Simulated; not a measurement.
# SrZrS3 (Pnma): the dielectric response by several routes, part 2 of 2

Aim: the electronic dielectric constant of SrZrS3 (Pnma) by perturbation theory, a sum over states and the RPA step of G0W0.

Linear response on LDA, plane waves, PAW. Known limits of the many-body steps: not at the basis limit; no spin-orbit coupling; coarse k mesh.

So far. Step 2 (Response to a homogeneous field): One over ε∞ averages 0.10, well under the quarter of exact exchange in PBE0, which by this rule of thumb may open the gap too far. Step 3 (Independent-particle spectrum): The sum gives ε∞ = 10.95, 10.83 and 10.42 without local fields.

## 4. RPA screening from the G0W0 run

Now the one-shot GW correction: screening in the RPA, then the self-energy of the levels asked for.

This step: G0W0 on LDA, plane waves, PAW.

input.yaml

```yaml
crystal:
  lattice:
    - [7.103, 0.0, 0.0]
    - [0.0, 9.758, 0.0]
    - [0.0, 0.0, 6.731]
  atoms:
    - { symbol: Sr, position: [0.0807734356, 0.25, 0.4749539902] }
    - { symbol: Sr, position: [0.4192265644, 0.75, 0.9749539902] }
    - { symbol: Sr, position: [0.5807734356, 0.25, 0.0250460098] }
    - { symbol: Sr, position: [0.9192265644, 0.75, 0.5250460098] }
    - { symbol: Zr, position: [0.0, 0.0, 0.0] }
    - { symbol: Zr, position: [0.5, 0.0, 0.5] }
    - { symbol: Zr, position: [0.5, 0.5, 0.5] }
    - { symbol: Zr, position: [0.0, 0.5, 0.0] }
    - { symbol: S, position: [0.5196191021, 0.75, 0.4027317495] }
    - { symbol: S, position: [0.9803808979, 0.25, 0.9027317495] }
    - { symbol: S, position: [0.0196191021, 0.75, 0.0972682505] }
    - { symbol: S, position: [0.4803808979, 0.25, 0.5972682505] }
    - { symbol: S, position: [0.3026785103, 0.0502321861, 0.1933251805] }
    - { symbol: S, position: [0.1973214897, 0.9497678139, 0.6933251805] }
    - { symbol: S, position: [0.8026785103, 0.4497678139, 0.3066748195] }
    - { symbol: S, position: [0.6973214897, 0.5502321861, 0.8066748195] }
    - { symbol: S, position: [0.3026785103, 0.4497678139, 0.1933251805] }
    - { symbol: S, position: [0.1973214897, 0.5502321861, 0.6933251805] }
    - { symbol: S, position: [0.8026785103, 0.0502321861, 0.3066748195] }
    - { symbol: S, position: [0.6973214897, 0.9497678139, 0.8066748195] }
kpoints:
  mp_grid: { grid: [2, 2, 2] }
hamiltonian:
  xc: lda
scf:
  occupations: { method: fixed }
gw:
  n_empty_bands: 1392
  ecut_chi: 120.0
  qp_bands: [v2, c2]
  qp_kpoints: band_edges
  screening: { model: contour_deformation }
```

Launch:

```bash
> dft run input.yaml --threads 32 --pin off --max-ram 129024MiB --backend cuda --events-out ev --progress --plain --runs-dir out --devices 1 --max-vram 157GiB  # rebuilt from the run's record
```

Numbers of over 12 decimals in the logs are rounded to 6 here.

The log of the run:

```text
GPUs: using 1 of 1 available (devices: 1).
[...]
GPU FFT provider: cuFFT
GPU libraries: cuBLAS 13.8.1, cuFFT 12.4.0, cuSOLVER 12.3.2
[...]
Crystal: 20 atoms, lattice volume = 466.533 Å³
Basis set: ecut = 420 eV, 9129 PW (Γ)
Bands: 100, of which v1, the nominal top of the filled ones, is band 80 counted from 1 (79 counted from 0)
Symmetry: 8 space group operations
[...]
k-points: 8
[...]
1    82      9.0792    -9.4830    -5.0029   -15.0816  0.7252     9.6895     9.6749  root
[...]
7    79      6.4745   -17.4479     2.1906   -14.9030  0.7106     6.1155     6.1202  root
     7    80      6.4745   -17.4479     2.1906   -14.9030  0.7106     6.1155     6.1202  root
     7    81      8.9922   -10.5297    -4.6900   -15.7773  0.7205     9.5604     9.5498  root
     7    82      8.9922   -10.5297    -4.6900   -15.7773  0.7205     9.5604     9.5498  root
[key lines of the parts left out:]
SCF converged after 7 iterations
Free energy (F): -40558.738258 eV
Fermi energy:    6.990864 eV
```

It took 25 s on 1 × NVIDIA GB200 with 32 threads of Arm Neoverse V2, shared host; peak memory 5.9 GiB; 91 s of CPU time.

Numbers from this step:

```
bands summed                                 : 1472
RPA ε∞ on this mesh (eigenvalues)            : 12.21, 12.86, 15.08
plane waves in the screening matrix          : 1401
G0W0 gap on the mesh                         : 2.021 eV
k of the valence top                         : 0, 0, 0
k of the conduction bottom                   : 0, 0, 0
starting gap on the mesh                     : 1.050 eV
least direct G0W0 gap on the computed points : 2.021 eV
```

The gap on the mesh goes from 1.05 eV to 2.02 eV, a correction of +0.97 eV. Between the two edge states, bare exchange in place of the xc potential would open the gap by 7.51 eV, and correlation takes back 6.54 eV.

Mean over the mesh in bins of 0.25 1/Å. Static inverse dielectric function, diagonal against length of q+G:

```
length of q+G (Å⁻¹)  static inverse dielectric function, diagonal
               0.32                                         0.145
               0.52                                         0.188
               0.72                                         0.246
               1.01                                         0.329
               1.27                                         0.406
               1.50                                         0.472
               1.74                                         0.540
               1.99                                         0.605
               2.26                                         0.666
               2.50                                         0.714
               2.75                                         0.755
               3.00                                         0.789
               3.26                                         0.821
               3.51                                         0.847
               3.75                                         0.870
               4.00                                         0.891
               4.25                                         0.910
               4.51                                         0.927
               4.76                                         0.941
               5.00                                         0.952
               5.25                                         0.962
               5.50                                         0.969
```

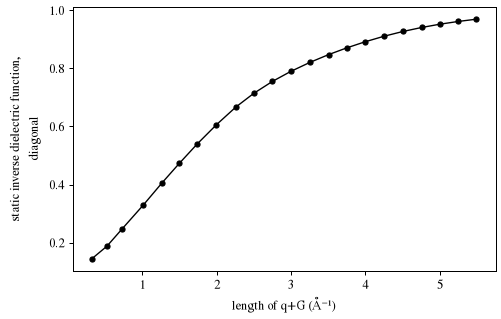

Static inverse dielectric function, diagonal, plotted against length of q+G.

## 5. The values together

Times are wall times on 1 × NVIDIA GB200 with 32 threads of Arm Neoverse V2, shared host, good to a factor of about two.

```csv
method,mesh,"ε∞, low",middle,high,mean,time
perturbation theory (local fields and xc kernel),4×2×4 (response on 384 points),9.44,9.96,10.11,9.84,11 s
sum over states (no local fields),4×2×4,10.42,10.83,10.95,10.74,13 s
"RPA with local fields, on the GW mesh",2×2×2,12.21,12.86,15.08,13.38,25 s
```

## 6. Results

| Property | Result |
| --- | --- |
| perturbation theory (local fields and xc kernel) | 9.44, 9.96, 10.11 |
| sum over states (no local fields) | 10.42, 10.83, 10.95 |
| RPA with local fields, on the GW mesh | 12.21, 12.86, 15.08 |

Mean Born effective charge: Sr1 2.46, Zr5 7.48, S9 -3.33, S13 -3.31 e. The most distinct maxima of the ε₂ (xx) lie at 2.8 and 7.3 eV, the highest at 2.8 eV. Distinct peaks of the loss function (xx) stand at 17.4 and 24.1 eV; the one at 24.1 eV is strongest. The sum without local fields gives 10.74 in the mean against 9.84 by perturbation theory; local fields lower ε∞ and the xc kernel gives part of it back, though the sum also carries the error of its own mesh. The RPA values on the 2×2×2 mesh average 1.36 times those of perturbation theory (means 13.38 and 9.84, which can hide unlike anisotropies). Without the xc kernel RPA should lie a little lower; it lies higher here. Perturbation theory sums its response on a denser mesh of its own, so the coarser sum of the GW run is the likely cause. LDA usually puts the gap too low, which tends to raise ε∞. Ions are clamped, so the lattice part of the static constant is not in these numbers.

[Paths, hosts, dates, memory and timing lines, banners, echoed tables and standing remarks are left out of the program output.]

[Logs are printed without paths, hosts, clocks, repeated set-up lines and the standing remarks that a program may print on its own settings, such as how far it seeks lower states.]

[Runs of the session that timed out or met a known fault of the program may be left out.]

[Cells called generated may have been cut or substituted from an entry of the Crystallography Open Database or the Materials Project.]

[Hosts, paths, dates, database ids (printed as entryN), source tags and the programs' standing remarks are cut or masked in the printed files.]
